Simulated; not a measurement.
# CH5MoNO2: one molecule under many settings, part 2 of 2

Gaussian basis; the settings change from run to run.

**9. PBEsol/def2-SVP**

Set apart from the defaults: multiplicity 3, D3(BJ) dispersion.

File in.yaml:

```yaml
crystal:
  periodic: [false, false, false]
  atoms:
    - {symbol: C, position_ang: [-1.528527, -0.243859, 0.008962]}
    - {symbol: Mo, position_ang: [0.398333, 0.375611, -0.579411]}
    - {symbol: N, position_ang: [1.623366, -0.195832, 0.787862]}
    - {symbol: O, position_ang: [0.693380, -0.377793, -2.052543]}
    - {symbol: O, position_ang: [0.323892, 2.049829, -0.706845]}
    - {symbol: H, position_ang: [-1.789149, 0.216674, 0.964796]}
    - {symbol: H, position_ang: [-1.553759, -1.331840, 0.105336]}
    - {symbol: H, position_ang: [-2.253633, 0.065768, -0.747461]}
    - {symbol: H, position_ang: [1.974748, 0.416358, 1.510930]}
    - {symbol: H, position_ang: [2.194351, -1.026014, 0.711375]}
basis:
  gaussian: {orbitals: def2-SVP}
magnetization: {spin_polarized: true, initial_magnetization: 2}
hamiltonian: {xc: {name: PBEsol}, dispersion: d3bj}
output: {forces: true}
```

The run is started by

```bash
dft run in.yaml --threads 4 --pin off --events-out ev --progress --plain --max-ram 10444MiB
```

What it wrote:

```text
Functional definition: PBEsol
  name "PBEsol"
  cite "Perdew et al., Phys. Rev. Lett. 100, 136406 (2008) doi:10.1103/PhysRevLett.100.136406"
  cite "Perdew, Burke & Ernzerhof, Phys. Rev. Lett. 77, 3865 (1996) doi:10.1103/PhysRevLett.77.3865"
  parent pbesol
  exchange = pbesol_x
  correlation = pbesol_c
1209 factors; their error is unknown
mean field evaluation 1: about -8501.4145 eV, gradient 6.6e1 eV
mean field evaluation 2: about -8311.1470 eV, gradient 2.0e2 eV
mean field evaluation 4: about -8516.1746 eV, gradient 2.7e1 eV
mean field evaluation 8: about -8518.6174 eV, gradient 1.3e1 eV
mean field evaluation 16: about -8519.3838 eV, gradient 5.5e-1 eV
mean field evaluation 32: about -8514.5387 eV, gradient 2.1e1 eV
mean field evaluation 64: about -8519.2461 eV, gradient 3.9e0 eV
mean field evaluation 96: about -8518.6321 eV, gradient 3.6e0 eV
mean field evaluation 128: about -8519.2395 eV, gradient 6.0e-4 eV
mean field evaluation 160: about -8519.2601 eV, gradient 5.3e-1 eV
mean field evaluation 192: about -8517.3326 eV, gradient 3.0e0 eV
mean field -8519.35082685 eV, -313.0803682635 hartree, gradient 1.7e-5 eV, S^2 2.002470; 20 other end points of the search recorded, 0 dependent functions left out
the calculation of the forces begins
reference -8519.35090141 eV, -313.0803710034 hartree; 25, 23 occupied and 87, 89 virtual orbitals, 1209 factors
Total energy: -8519.44705025 eV, -313.0839044079 hartree
Atom 0 at    -1.528527    -0.243859     0.008962 Å, force    -0.398797    -0.199503    -0.119977 eV/Å
Atom 1 at     0.398333     0.375611    -0.579411 Å, force    -2.367651    -0.633986    -1.617527 eV/Å
Atom 2 at     1.623366    -0.195832     0.787862 Å, force     1.721280    -0.609293     1.808565 eV/Å
Atom 3 at     0.693380    -0.377793    -2.052543 Å, force     0.487706    -1.690856    -1.633149 eV/Å
Atom 4 at     0.323892     2.049829    -0.706845 Å, force     0.022000     3.535094     0.541002 eV/Å
Atom 5 at    -1.789149     0.216674     0.964796 Å, force     0.068527     0.395161     0.655217 eV/Å
Atom 6 at    -1.553759    -1.331840     0.105336 Å, force     0.107990    -0.678321     0.066557 eV/Å
Atom 7 at    -2.253633     0.065768    -0.747461 Å, force    -0.482284     0.203214    -0.505948 eV/Å
Atom 8 at     1.974748     0.416358     1.510930 Å, force     0.299798     0.359981     0.753621 eV/Å
Atom 9 at     2.194351    -1.026014     0.711375 Å, force     0.541432    -0.681490     0.051639 eV/Å
Dipole moment:     0.255652    -0.356186     0.851672 e Å
```

Wall time 16 s (4 threads of AMD EPYC 9R14, shared host); peak memory 0.43 GiB.

Largest force 3.576 eV/Å, dipole 4.60 D, ⟨S²⟩ 2.002.

**10. B2PLYP/def2-mTZVP**

Options: charge -1, multiplicity 2, atoms shaken by 0.15 Å.

File in.yaml:

```yaml
crystal:
  periodic: [false, false, false]
  atoms:
    - {symbol: C, position_ang: [-1.318531, -0.558613, -0.066567]}
    - {symbol: Mo, position_ang: [0.023355, 0.825300, -0.785302]}
    - {symbol: N, position_ang: [1.377514, -0.176095, 0.887483]}
    - {symbol: O, position_ang: [0.752256, -0.337078, -2.077863]}
    - {symbol: O, position_ang: [0.114869, 2.070005, -0.756858]}
    - {symbol: H, position_ang: [-1.825737, 0.142567, 1.106026]}
    - {symbol: H, position_ang: [-1.654324, -1.219095, -0.047660]}
    - {symbol: H, position_ang: [-2.231562, 0.129078, -0.971238]}
    - {symbol: H, position_ang: [2.046332, 0.230794, 1.509582]}
    - {symbol: H, position_ang: [2.227844, -1.334727, 0.647037]}
basis:
  gaussian: {orbitals: def2-mTZVP}
total_charge: -1
magnetization: {spin_polarized: true, initial_magnetization: 1}
hamiltonian: {xc: {name: B2PLYP}}
output: {forces: true}
```

Launched as before.

What it wrote:

```text
Functional definition: B2PLYP
  name "B2PLYP"
  cite "Grimme, J. Chem. Phys. 124, 034108 (2006) doi:10.1063/1.2148954"
  cite "Becke, Phys. Rev. A 38, 3098 (1988) doi:10.1103/PhysRevA.38.3098"
  cite "Lee, Yang & Parr, Phys. Rev. B 37, 785 (1988) doi:10.1103/PhysRevB.37.785"
  parameter a = 0.53
  parameter c = 0.27
  exchange = (1 - a)*b88_x + a*exact_x
  correlation = (1 - c)*lyp_c + c*(mp2_os + mp2_ss)
1311 factors; integrals over basis functions are off by at most 1.0e-3 eV
mean field evaluation 1: about -8502.7311 eV, gradient 6.1e1 eV
mean field evaluation 2: about -8502.8171 eV, gradient 6.2e1 eV
mean field evaluation 4: about -8515.9476 eV, gradient 3.0e1 eV
mean field evaluation 8: about -8520.2120 eV, gradient 1.5e0 eV
mean field evaluation 16: about -8520.5065 eV, gradient 5.7e-1 eV
mean field evaluation 32: about -8520.7202 eV, gradient 2.3e-6 eV
mean field evaluation 64: about -8519.6466 eV, gradient 5.5e0 eV
mean field evaluation 96: about -8515.9669 eV, gradient 7.2e0 eV
mean field -8520.72024952 eV, -313.1306936184 hartree, gradient 2.3e-6 eV, S^2 0.920986; 6 other end points of the search recorded, 0 dependent functions left out
4 core orbitals not correlated: weight in the atoms' cores, before any rotation towards them, 1.000 or more for the frozen orbitals, at most 0.000 for the correlated occupied ones
reference -8520.72045597 eV, -313.1307012051 hartree; 21, 20 occupied and 109, 110 virtual orbitals, 1311 factors
second order -36.70391154 eV of doubles, -0.00000000 eV of singles
the calculation of the forces begins
Total energy: -8530.63051208 eV, -313.4948890501 hartree
Atom 0 at    -1.318531    -0.558613    -0.066567 Å, force     9.649117    36.664815     1.308679 eV/Å
Atom 1 at     0.023355     0.825300    -0.785302 Å, force     1.778182   -83.140523    -3.590104 eV/Å
Atom 2 at     1.377514    -0.176095     0.887483 Å, force     1.058495    -3.534718    -1.326774 eV/Å
Atom 3 at     0.752256    -0.337078    -2.077863 Å, force    -1.633211     3.911841     1.275307 eV/Å
Atom 4 at     0.114869     2.070005    -0.756858 Å, force     4.958747    77.475626     1.743030 eV/Å
Atom 5 at    -1.825737     0.142567     1.106026 Å, force     0.943205    -2.125712    -2.849438 eV/Å
Atom 6 at    -1.654324    -1.219095    -0.047660 Å, force   -15.724864   -32.937616     1.114833 eV/Å
Atom 7 at    -2.231562     0.129078    -0.971238 Å, force     1.447150    -1.663691     1.818871 eV/Å
Atom 8 at     2.046332     0.230794     1.509582 Å, force     0.617023     1.213899     0.496422 eV/Å
Atom 9 at     2.227844    -1.334727     0.647037 Å, force    -3.093845     4.136079     0.009176 eV/Å
Dipole moment:    -0.452283     1.273184     0.420368 e Å
```

Wall time 18 s (4 threads of AMD EPYC 9R14, shared host); peak memory 0.85 GiB.

Largest force 83.237 eV/Å, ⟨S²⟩ 0.921. The spin excess of 0.17 shows a contaminated determinant.

**11. All runs side by side**

| level | charge | multiplicity | geometry | functions | energy (eV) | time |
| --- | --- | --- | --- | --- | --- | --- |
| MP2/cc-pVTZ-DK | 1 | 2 | shaken | 267 | -116791.119 | 2.9 min |
| B2GP-PLYP/def2-TZVPP | 0 | 1 | shaken | 250 | -8552.412 | 6.5 s |
| wB97M-V/def2-mTZVP | 0 | 1 | scaled | 134 | -8557.620 | 4.5 s |
| RPA/ANO-RCC-VTZP | 1 | 2 | relaxed | 258 | -116796.935 | 5.7 min |
| RPA/def2-mTZVP | 0 | 1 | relaxed | 134 | -8544.154 | 3.2 s |
| B2PLYP/def2-SVP | 0 | 1 | relaxed | 112 | -8546.632 | 3.9 s |
| wB97X/def2-TZVPD | 0 | 1 | shaken, point charge | 239 | -8561.762 | 6.5 s |
| PBEsol/def2-SVP | 0 | 3 | relaxed | 112 | -8519.447 | 16 s |
| B2PLYP/def2-mTZVP | -1 | 2 | shaken | 134 | -8530.631 | 18 s |

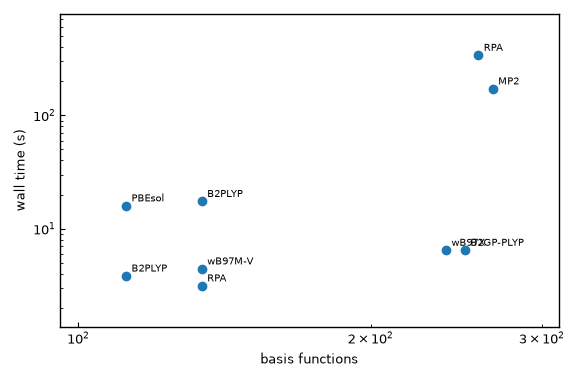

Wall time against the number of basis functions (shared host).

**12. Results**

This closing draws on all 2 parts.

```
                                         quantity                      value
                                             runs                          9
                                         quickest      RPA/def2-mTZVP, 3.2 s
                                          slowest  RPA/ANO-RCC-VTZP, 5.7 min
spread of total energies, same state and geometry                     2.5 eV
```

What this shows: RPA/ANO-RCC-VTZP took 108 times as long as RPA/def2-mTZVP. The jobs differ in tasks and options as well as level. The totals spread over 2 eV; they can't be compared across methods or bases. At the PBE0-D4/def2-TZVP geometry and in the same state, the sound runs without point charges leave forces up to 1.59 eV/Å (B2PLYP/def2-SVP), against 3.9 eV/Å where the atoms were moved.
